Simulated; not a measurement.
# BGePH (doublet): one geometry, many settings at distance Ge2–H4 = 1.566 Å

Aim: run BGePH (doublet) at one geometry under a spread of methods and options, and see what each costs and gives.

Program: an electronic-structure code, Gaussian basis. Level of theory: the settings change from run to run. These are calculated values, not measurements.

21 further runs of the same task are left out: 2 for a mislabelled method, 13 that didn't finish, 6 set aside as unsound or not needed.

## 1. The system

The geometry derives from a PBE0/def2-TZVP stationary point (not a proven minimum). One bond is set to the value named and the two fragments are kept rigid. No spin-orbit coupling is included. The filled d shell of Ge may be among the frozen orbitals whatever the setting's name suggests; the logs give the count.

4 atoms, charge 0, spin multiplicity 2.

Atoms are counted from 1 here; the program's logs count them from 0.

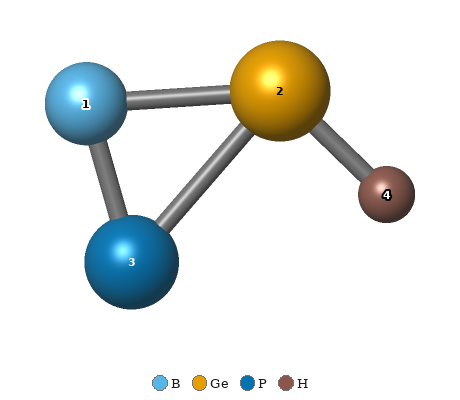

The geometry (colours as in the key); atoms are numbered from 1 in the order of the file.

## 2. BCCD(T) on ROHF/STO-3G

Contents of in.yaml:

```yaml
crystal:
  periodic: [false, false, false]
  atoms:
    - {symbol: B, position_ang: [0.000000, -1.246974, -0.805916]}
    - {symbol: Ge, position_ang: [0.000000, 0.033178, 0.785825]}
    - {symbol: P, position_ang: [0.000000, 0.305475, -1.589983]}
    - {symbol: H, position_ang: [0.000000, 1.596606, 0.871290]}
basis:
  gaussian: {orbitals: STO-3G}
magnetization: {spin_polarized: false, initial_magnetization: 1}
correlation: {method: bccd_t, electrons: valence}
output: {forces: true}
```

The run is started by

```console
dft run in.yaml --threads 1 --pin off --events-out ev --progress --plain --max-ram 2393MiB
```

The program printed:

```text
Functional definition: HF
  name "HF"
  cite "Fock, Z. Phys. 61, 126 (1930) doi:10.1007/BF01340294"
  parent pbe
  exchange = exact_x
  correlation = 0
352 factors; integrals over basis functions are off by at most 4.1e-5 eV
mean field evaluation 1: about -65671.6532 eV, gradient 9.4e0 eV
mean field evaluation 2: about -65671.6767 eV, gradient 9.4e0 eV
mean field evaluation 4: about -65672.8863 eV, gradient 3.4e0 eV
mean field evaluation 8: about -65673.0977 eV, gradient 8.5e-2 eV
mean field evaluation 16: about -65673.0620 eV, gradient 1.0e0 eV
mean field evaluation 32: about -65672.4991 eV, gradient 7.7e0 eV
mean field evaluation 64: about -65663.9466 eV, gradient 4.2e1 eV
mean field evaluation 96: about -65669.9906 eV, gradient 2.8e-2 eV
mean field evaluation 128: about -65664.7783 eV, gradient 5.2e0 eV
mean field evaluation 160: about -65669.4702 eV, gradient 4.1e0 eV
mean field evaluation 192: about -65673.0944 eV, gradient 4.3e-1 eV
mean field evaluation 224: about -65669.9906 eV, gradient 8.2e-3 eV
mean field evaluation 256: about -65667.8919 eV, gradient 2.8e-2 eV
mean field -65673.09726051 eV, -2413.4418094997 hartree, gradient 7.3e-6 eV, S^2 0.750000; 6 other end points of the search recorded, 0 dependent functions left out
mean field evaluation 288: about -65673.2686 eV, gradient 1.1e0 eV
determinant -65673.09726051 eV, -2413.4418094997 hartree, with singles and doubles -65677.65667237 eV, -2413.6093647949 hartree
determinant -65670.28970410 eV, -2413.3386337044 hartree, with singles and doubles -65676.17555359 eV, -2413.5549346838 hartree
determinant -65669.99058931 eV, -2413.3276414389 hartree, with singles and doubles -65673.84777504 eV, -2413.4693903997 hartree
15 core orbitals not correlated: weight in the atoms' cores, before any rotation towards them, 1.000 or more for the frozen orbitals, at most 0.000 for the correlated occupied ones
reference -65673.09726051 eV, -2413.4418094997 hartree; 12, 11 occupied and 6, 7 virtual orbitals, 352 factors
second order -3.94163778 eV of doubles, -0.03759359 eV of singles
cycle   1  -4.54437519 eV  change    1.5e-2 eV  update   2.3e-2
cycle   2  -4.54211952 eV  change    2.3e-3 eV  update   1.0e-2
cycle   3  -4.54321755 eV  change   -1.1e-3 eV  update   4.5e-3
cycle   4  -4.54003863 eV  change    3.2e-3 eV  update   2.8e-3
cycle   5  -4.54019833 eV  change   -1.6e-4 eV  update   1.4e-3
cycle   6  -4.54085048 eV  change   -6.5e-4 eV  update   6.5e-4
cycle   7  -4.54079266 eV  change    5.8e-5 eV  update   3.5e-4
cycle   8  -4.54071368 eV  change    7.9e-5 eV  update   1.7e-4
cycle   9  -4.54078022 eV  change   -6.7e-5 eV  update   8.1e-5
cycle  10  -4.54076621 eV  change    1.4e-5 eV  update   3.6e-5
cycle  11  -4.54076916 eV  change   -3.0e-6 eV  update   1.7e-5
cycle  12  -4.54077475 eV  change   -5.6e-6 eV  update   9.4e-6
cycle  13  -4.54077751 eV  change   -2.8e-6 eV  update   5.3e-6
cycle  14  -4.54078049 eV  change   -3.0e-6 eV  update   2.7e-6
cycle  15  -4.54078153 eV  change   -1.0e-6 eV  update   1.5e-6
perturbative correction -0.25136637 eV, -0.0092375436 hartree
the calculation of the forces begins
Total energy: -65677.88940841 eV, -2413.6179176866 hartree
Atom 0 at     0.000000    -1.246974    -0.805916 Å, force     0.000000     1.013103     0.923705 eV/Å
Atom 1 at     0.000000     0.033178     0.785825 Å, force    -0.000000     0.819212    -1.795029 eV/Å
Atom 2 at     0.000000     0.305475    -1.589983 Å, force     0.000000    -0.347270     0.847548 eV/Å
Atom 3 at     0.000000     1.596606     0.871290 Å, force     0.000000    -1.485046     0.023775 eV/Å
Dipole moment:     0.000000     0.188331    -0.024505 e Å
```

It took 4.2 s on 1 thread of AMD EPYC 7R43, shared host.

From the report: correlation -4.7921 eV; largest double amplitude 0.11.

## 3. NEVPT4(SD)(3,4)/STO-3G

Edit in.yaml of step 2 so:

```diff
@@ -10,3 +10,2 @@
 magnetization: {spin_polarized: false, initial_magnetization: 1}
-correlation: {method: bccd_t, electrons: valence}
-output: {forces: true}
+correlation: {method: fic_nevpt4_sd, electrons: outside_noble_gas, active_space: {window: {electrons: 3, orbitals: 4}, states: [{multiplicity: 2, weights: [0.5, 0.5]}, {multiplicity: 4, weights: [1]}]}}
```

Launched as before.

The program printed:

```text
Functional definition: HF
  name "HF"
  cite "Fock, Z. Phys. 61, 126 (1930) doi:10.1007/BF01340294"
  parent pbe
  exchange = exact_x
  correlation = 0
508 factors; integrals over basis functions are off by at most 4.3e-8 eV
mean field evaluation 1: about -65671.6536 eV, gradient 9.4e0 eV
mean field evaluation 2: about -65671.6766 eV, gradient 9.4e0 eV
mean field evaluation 4: about -65672.8864 eV, gradient 3.4e0 eV
mean field evaluation 8: about -65673.0980 eV, gradient 8.5e-2 eV
mean field evaluation 16: about -65670.2922 eV, gradient 5.2e-2 eV
mean field evaluation 32: about -65670.4200 eV, gradient 1.4e0 eV
mean field -65673.09739952 eV, -2413.4418146080 hartree, gradient 8.5e-6 eV, S^2 0.750000; 5 other end points of the search recorded, 0 dependent functions left out
reference -65673.09739952 eV, -2413.4418146080 hartree; 27, 26 occupied and 6, 7 virtual orbitals, 508 factors
state -65673.39444804 eV, -2413.4527309399 hartree
state -65671.88803469 eV, -2413.3973712705 hartree
state -65673.39444804 eV, -2413.4527309399 hartree; corrected -65677.58786865 eV, -2413.6068363048 hartree
state -65671.88803469 eV, -2413.3973712705 hartree; corrected -65676.08497788 eV, -2413.5516060880 hartree
state -65671.57733856 eV, -2413.3859533982 hartree
state -65671.57733856 eV, -2413.3859533982 hartree; corrected -65675.27415403 eV, -2413.5218088609 hartree
Total energy: -65676.05528865 eV, -2413.5505150287 hartree
```

It took 3.6 s on 1 thread of AMD EPYC 7R43, shared host.

From the report: 12 determinants; active occupations (of the averaged states) 1.31, 0.92, 0.76, 0.01.

## 4. MRCISD+Q(11,7)/STO-3G

Contents of in.yaml:

```yaml
crystal:
  periodic: [false, false, false]
  atoms:
    - {symbol: B, position_ang: [0.000000, -1.246974, -0.805916]}
    - {symbol: Ge, position_ang: [0.000000, 0.033178, 0.785825]}
    - {symbol: P, position_ang: [0.000000, 0.305475, -1.589983]}
    - {symbol: H, position_ang: [0.000000, 1.596606, 0.871290]}
basis:
  gaussian: {orbitals: STO-3G, fitting: {mean_field: def2-universal-jkfit}}
magnetization: {spin_polarized: false, initial_magnetization: 1}
correlation: {method: fic_mrcisd_q, electrons: valence, active_space: {window: {electrons: 11, orbitals: 7}, states: [{multiplicity: 2, weights: [1, 0.5, 0.5, 1]}], root: 3}}
scf: {lower_state_search: light}
```

Same command.

The program printed:

```text
Functional definition: HF
  name "HF"
  cite "Fock, Z. Phys. 61, 126 (1930) doi:10.1007/BF01340294"
  parent pbe
  exchange = exact_x
  correlation = 0
487 factors; integrals over basis functions are off by at most 1.6e-2 eV
mean field evaluation 1: about -65671.6993 eV, gradient 9.4e0 eV
mean field evaluation 2: about -65672.5460 eV, gradient 6.1e0 eV
mean field evaluation 4: about -65673.1047 eV, gradient 1.0e0 eV
mean field evaluation 8: about -65673.1193 eV, gradient 2.2e-6 eV
mean field evaluation 16: about -65669.8527 eV, gradient 6.0e0 eV
mean field evaluation 32: about -65670.3116 eV, gradient 9.8e-5 eV
mean field -65673.11933412 eV, -2413.4426206899 hartree, gradient 2.2e-6 eV, S^2 0.750000; 5 other end points of the search recorded, 0 dependent functions left out
reference -65673.11933412 eV, -2413.4426206899 hartree; 27, 26 occupied and 6, 7 virtual orbitals, 487 factors
state -65673.65903764 eV, -2413.4624544282 hartree
state -65671.82516916 eV, -2413.3950610048 hartree
state -65670.38476210 eV, -2413.3421270216 hartree
state -65670.36305251 eV, -2413.3413292088 hartree
contracted CI cycle   1: correlation 0.00000000 eV, 0.0000000000 hartree, residual 1.15e1 eV
contracted CI cycle   2: correlation -3.33507122 eV, -0.1225616066 hartree, residual 3.22e0 eV
contracted CI cycle   3: correlation -3.67906428 eV, -0.1352031185 hartree, residual 1.11e0 eV
contracted CI cycle   4: correlation -3.71529777 eV, -0.1365346749 hartree, residual 4.39e-1 eV
contracted CI cycle   5: correlation -3.72009267 eV, -0.1367108841 hartree, residual 1.86e-1 eV
contracted CI cycle   6: correlation -3.72098346 eV, -0.1367436199 hartree, residual 7.45e-2 eV
contracted CI cycle   7: correlation -3.72112118 eV, -0.1367486809 hartree, residual 2.98e-2 eV
contracted CI cycle   8: correlation -3.72114495 eV, -0.1367495546 hartree, residual 1.23e-2 eV
contracted CI cycle   9: correlation -3.72114878 eV, -0.1367496954 hartree, residual 5.68e-3 eV
contracted CI cycle  10: correlation -3.72114961 eV, -0.1367497259 hartree, residual 2.36e-3 eV
state -65673.65903764 eV, -2413.4624544282 hartree; corrected -65677.87996323 eV, -2413.6175705827 hartree
contracted CI cycle   1: correlation 0.00000000 eV, 0.0000000000 hartree, residual 1.16e1 eV
contracted CI cycle   2: correlation -3.58844845 eV, -0.1318730481 hartree, residual 3.36e0 eV
contracted CI cycle   3: correlation -3.95221003 eV, -0.1452410396 hartree, residual 1.18e0 eV
contracted CI cycle   4: correlation -3.99482503 eV, -0.1468071121 hartree, residual 4.75e-1 eV
contracted CI cycle   5: correlation -4.00092095 eV, -0.1470311329 hartree, residual 2.10e-1 eV
contracted CI cycle   6: correlation -4.00206716 eV, -0.1470732555 hartree, residual 9.22e-2 eV
contracted CI cycle   7: correlation -4.00228641 eV, -0.1470813127 hartree, residual 3.97e-2 eV
contracted CI cycle   8: correlation -4.00232362 eV, -0.1470826803 hartree, residual 1.66e-2 eV
contracted CI cycle   9: correlation -4.00233065 eV, -0.1470829386 hartree, residual 7.88e-3 eV
contracted CI cycle  10: correlation -4.00233215 eV, -0.1470829937 hartree, residual 3.46e-3 eV
contracted CI cycle  11: correlation -4.00233246 eV, -0.1470830052 hartree, residual 1.47e-3 eV
state -65671.82516916 eV, -2413.3950610048 hartree; corrected -65676.49710889 eV, -2413.5667516231 hartree
contracted CI cycle   1: correlation 0.00000000 eV, 0.0000000000 hartree, residual 1.06e1 eV
contracted CI cycle   2: correlation -3.08971310 eV, -0.1135448620 hartree, residual 3.07e0 eV
contracted CI cycle   3: correlation -3.41891673 eV, -0.1256428725 hartree, residual 1.08e0 eV
contracted CI cycle   4: correlation -3.45813821 eV, -0.1270842354 hartree, residual 4.52e-1 eV
contracted CI cycle   5: correlation -3.46467535 eV, -0.1273244706 hartree, residual 2.03e-1 eV
contracted CI cycle   6: correlation -3.46597132 eV, -0.1273720965 hartree, residual 9.73e-2 eV
contracted CI cycle   7: correlation -3.46623391 eV, -0.1273817465 hartree, residual 4.62e-2 eV
contracted CI cycle   8: correlation -3.46629799 eV, -0.1273841018 hartree, residual 2.21e-2 eV
contracted CI cycle   9: correlation -3.46631250 eV, -0.1273846349 hartree, residual 1.21e-2 eV
contracted CI cycle  10: correlation -3.46631679 eV, -0.1273847924 hartree, residual 6.17e-3 eV
contracted CI cycle  11: correlation -3.46631782 eV, -0.1273848304 hartree, residual 3.37e-3 eV
contracted CI cycle  12: correlation -3.46631811 eV, -0.1273848409 hartree, residual 1.52e-3 eV
contracted CI cycle  13: correlation -3.46631818 eV, -0.1273848434 hartree, residual 7.99e-4 eV
state -65670.38476210 eV, -2413.3421270216 hartree; corrected -65674.38795711 eV, -2413.4892417248 hartree
contracted CI cycle   1: correlation 0.00000000 eV, 0.0000000000 hartree, residual 1.10e1 eV
contracted CI cycle   2: correlation -3.16166007 eV, -0.1161888645 hartree, residual 3.05e0 eV
contracted CI cycle   3: correlation -3.47683776 eV, -0.1277714309 hartree, residual 1.15e0 eV
contracted CI cycle   4: correlation -3.51669923 eV, -0.1292363131 hartree, residual 4.80e-1 eV
contracted CI cycle   5: correlation -3.52312834 eV, -0.1294725785 hartree, residual 2.12e-1 eV
contracted CI cycle   6: correlation -3.52439352 eV, -0.1295190729 hartree, residual 9.49e-2 eV
contracted CI cycle   7: correlation -3.52464558 eV, -0.1295283361 hartree, residual 4.17e-2 eV
contracted CI cycle   8: correlation -3.52470142 eV, -0.1295303880 hartree, residual 2.08e-2 eV
contracted CI cycle   9: correlation -3.52471532 eV, -0.1295308988 hartree, residual 1.13e-2 eV
contracted CI cycle  10: correlation -3.52471931 eV, -0.1295310454 hartree, residual 5.57e-3 eV
contracted CI cycle  11: correlation -3.52472028 eV, -0.1295310812 hartree, residual 3.04e-3 eV
contracted CI cycle  12: correlation -3.52472054 eV, -0.1295310908 hartree, residual 1.62e-3 eV
state -65670.36305251 eV, -2413.3413292088 hartree; corrected -65674.38838108 eV, -2413.4892573055 hartree
Total energy: -65674.38838108 eV, -2413.4892573055 hartree
```

Run time: 8.5 s. Hardware: 1 thread of AMD EPYC 7R43, shared host.

From the report: 75 determinants; active occupations (of the averaged states) 2.00, 1.99, 1.99, 1.79, 1.59, 0.93, 0.71.

## 5. CISD/cc-pVDZ

Contents of in.yaml:

```yaml
crystal:
  periodic: [false, false, false]
  atoms:
    - {symbol: B, position_ang: [0.000000, -1.246974, -0.805916]}
    - {symbol: Ge, position_ang: [0.000000, 0.033178, 0.785825]}
    - {symbol: P, position_ang: [0.000000, 0.305475, -1.589983]}
    - {symbol: H, position_ang: [0.000000, 1.596606, 0.871290]}
basis:
  gaussian: {orbitals: cc-pVDZ, point_charges: [{charge: -0.50, position_ang: [3.163, 0.120, 0.632]}]}
magnetization: {spin_polarized: false, initial_magnetization: 1}
correlation: {active_space: {ras: {orbitals: [6, 1, 37], electrons: 13, max_holes: 2, max_particles: 2}, fixed_orbitals: true}}
scf: {lower_state_search: light}
```

Same command.

The program printed:

```text
Functional definition: HF
  name "HF"
  cite "Fock, Z. Phys. 61, 126 (1930) doi:10.1007/BF01340294"
  parent pbe
  exchange = exact_x
  correlation = 0
696 factors; integrals over basis functions are off by at most 1.0e-3 eV
mean field evaluation 1: about -66427.7017 eV, gradient 1.4e1 eV
mean field evaluation 2: about -66427.7406 eV, gradient 1.4e1 eV
mean field evaluation 4: about -66429.1193 eV, gradient 2.8e0 eV
mean field evaluation 8: about -66429.3234 eV, gradient 5.3e-1 eV
mean field evaluation 16: about -66429.3301 eV, gradient 2.2e-6 eV
mean field evaluation 32: about -66427.1564 eV, gradient 4.8e0 eV
mean field -66429.33011364 eV, -2441.2328542593 hartree, gradient 2.2e-6 eV, S^2 0.750000; 4 other end points of the search recorded, 0 dependent functions left out
reference -66429.33011364 eV, -2441.2328542593 hartree; 27, 26 occupied and 37, 38 virtual orbitals, 696 factors
state -66436.47114400 eV, -2441.4952822845 hartree
Total energy: -66436.47114400 eV, -2441.4952822845 hartree
```

Run time: 9 s. Hardware: 1 thread of AMD EPYC 7R43, shared host.

From the report: 128,582 determinants.

## 6. CISD/cc-pVDZ

Edit in.yaml of step 5 so:

```diff
@@ -8,5 +8,6 @@
 basis:
-  gaussian: {orbitals: cc-pVDZ, point_charges: [{charge: -0.50, position_ang: [3.163, 0.120, 0.632]}]}
+  gaussian: {orbitals: cc-pVDZ}
 magnetization: {spin_polarized: false, initial_magnetization: 1}
 correlation: {active_space: {ras: {orbitals: [6, 1, 37], electrons: 13, max_holes: 2, max_particles: 2}, fixed_orbitals: true}}
-scf: {lower_state_search: light}
+accuracy: high
+output: {forces: true}
```

The command is unchanged.

The program printed:

```text
Functional definition: HF
  name "HF"
  cite "Fock, Z. Phys. 61, 126 (1930) doi:10.1007/BF01340294"
  parent pbe
  exchange = exact_x
  correlation = 0
1390 factors; integrals over basis functions are off by at most 4.4e-9 eV
mean field evaluation 1: about -66427.6049 eV, gradient 1.2e1 eV
mean field evaluation 2: about -66427.6555 eV, gradient 1.2e1 eV
mean field evaluation 4: about -66428.8697 eV, gradient 2.9e0 eV
mean field evaluation 8: about -66429.0624 eV, gradient 4.5e-1 eV
mean field evaluation 16: about -66429.0667 eV, gradient 2.7e-7 eV
mean field evaluation 32: about -66426.5382 eV, gradient 3.6e-7 eV
mean field evaluation 64: about -66426.5326 eV, gradient 4.1e-6 eV
mean field evaluation 96: about -66426.5247 eV, gradient 7.0e-1 eV
mean field -66429.06674617 eV, -2441.2231756832 hartree, gradient 2.3e-8 eV, S^2 0.750000; 8 other end points of the search recorded, 0 dependent functions left out
reference -66429.06674617 eV, -2441.2231756832 hartree; 27, 26 occupied and 37, 38 virtual orbitals, 1390 factors
state -66436.21941885 eV, -2441.4860315559 hartree
the calculation of the forces begins
Total energy: -66436.21941885 eV, -2441.4860315559 hartree
Atom 0 at     0.000000    -1.246974    -0.805916 Å, force    -0.000000    -0.715459    -0.241090 eV/Å
Atom 1 at     0.000000     0.033178     0.785825 Å, force     0.000000     0.405632     0.693431 eV/Å
Atom 2 at     0.000000     0.305475    -1.589983 Å, force     0.000000     0.378554    -0.489611 eV/Å
Atom 3 at     0.000000     1.596606     0.871290 Å, force    -0.000000    -0.068727     0.037270 eV/Å
Dipole moment:    -0.000000     0.160303     0.215986 e Å
```

Wall time 25 s (1 thread of AMD EPYC 7R43, shared host).

From the report: 67,617 determinants.

## 7. CCSD on ROHF/def2-SVP

Contents of in.yaml:

```yaml
crystal:
  periodic: [false, false, false]
  atoms:
    - {symbol: B, position_ang: [0.000000, -1.246974, -0.805916]}
    - {symbol: Ge, position_ang: [0.000000, 0.033178, 0.785825]}
    - {symbol: P, position_ang: [0.000000, 0.305475, -1.589983]}
    - {symbol: H, position_ang: [0.000000, 1.596606, 0.871290]}
basis:
  gaussian: {orbitals: def2-SVP}
magnetization: {spin_polarized: false, initial_magnetization: 1}
correlation: {method: ccsd, electrons: outside_noble_gas}
```

The command is unchanged.

The program printed:

```text
Functional definition: HF
  name "HF"
  cite "Fock, Z. Phys. 61, 126 (1930) doi:10.1007/BF01340294"
  parent pbe
  exchange = exact_x
  correlation = 0
671 factors; integrals over basis functions are off by at most 1.5e-3 eV
mean field evaluation 1: about -66417.7218 eV, gradient 1.2e1 eV
mean field evaluation 2: about -66417.7416 eV, gradient 1.2e1 eV
mean field evaluation 4: about -66418.9565 eV, gradient 2.9e0 eV
mean field evaluation 8: about -66419.1514 eV, gradient 2.9e-1 eV
mean field evaluation 16: about -66417.7214 eV, gradient 1.2e1 eV
mean field evaluation 32: about -66416.5234 eV, gradient 3.9e0 eV
mean field evaluation 64: about -66416.5331 eV, gradient 1.7e-6 eV
mean field evaluation 96: about -66416.6476 eV, gradient 4.4e-2 eV
mean field evaluation 128: about -66412.1955 eV, gradient 4.7e-1 eV
mean field evaluation 160: about -66416.6476 eV, gradient 2.0e-3 eV
mean field evaluation 192: about -66416.1552 eV, gradient 9.9e0 eV
mean field evaluation 224: about -66415.0042 eV, gradient 8.5e-1 eV
mean field evaluation 256: about -66416.5256 eV, gradient 6.1e-1 eV
mean field evaluation 288: about -66416.6476 eV, gradient 4.9e-4 eV
mean field evaluation 320: about -66416.6476 eV, gradient 5.6e-6 eV
mean field evaluation 352: about -66416.4726 eV, gradient 7.8e0 eV
mean field evaluation 384: about -66415.9447 eV, gradient 3.4e0 eV
mean field evaluation 416: about -66416.5088 eV, gradient 2.0e-1 eV
mean field evaluation 448: about -66416.6401 eV, gradient 6.1e-1 eV
mean field evaluation 480: about -66415.0029 eV, gradient 3.3e-2 eV
mean field evaluation 512: about -66412.2029 eV, gradient 6.7e-1 eV
mean field evaluation 544: about -66413.2446 eV, gradient 5.8e0 eV
mean field evaluation 576: about -66412.9529 eV, gradient 2.0e-3 eV
mean field -66419.15288114 eV, -2440.8588478630 hartree, gradient 1.8e-6 eV, S^2 0.750000; 9 other end points of the search recorded, 0 dependent functions left out
mean field evaluation 608: about -66418.5591 eV, gradient 3.8e0 eV
determinant -66419.15288114 eV, -2440.8588478630 hartree, with singles and doubles -66427.29721175 eV, -2441.1581464926 hartree
determinant -66416.64764476 eV, -2440.7667821241 hartree, with singles and doubles -66425.50635316 eV, -2441.0923336533 hartree
determinant -66416.53306002 eV, -2440.7625712127 hartree, with singles and doubles -66424.50254179 eV, -2441.0554442658 hartree
determinant -66416.08786300 eV, -2440.7462105239 hartree, with singles and doubles -66424.65548767 eV, -2441.0610649231 hartree
20 core orbitals not correlated: weight in the atoms' cores, before any rotation towards them, 0.999 or more for the frozen orbitals, at most 0.000 for the correlated occupied ones
reference -66419.15288114 eV, -2440.8588478630 hartree; 7, 6 occupied and 42, 43 virtual orbitals, 671 factors
second order -7.31607597 eV of doubles, -0.05125925 eV of singles
cycle   1  -8.14439496 eV  change   -6.4e-5 eV  update   3.7e-3
cycle   2  -8.14596223 eV  change   -1.6e-3 eV  update   2.9e-3
cycle   3  -8.14520299 eV  change    7.6e-4 eV  update   1.4e-3
cycle   4  -8.14607796 eV  change   -8.7e-4 eV  update   6.4e-4
cycle   5  -8.14720242 eV  change   -1.1e-3 eV  update   1.6e-4
cycle   6  -8.14731000 eV  change   -1.1e-4 eV  update   7.1e-5
cycle   7  -8.14727303 eV  change    3.7e-5 eV  update   3.6e-5
cycle   8  -8.14726012 eV  change    1.3e-5 eV  update   1.7e-5
cycle   9  -8.14726011 eV  change    1.0e-8 eV  update   9.2e-6
Total energy: -66427.30014125 eV, -2441.1582541497 hartree
```

Run time: 23 s. Hardware: 1 thread of AMD EPYC 7R43, shared host.

From the report: correlation -8.1473 eV; T1 0.037; largest double amplitude 0.08.

(Part 1 of 2 ends here.)
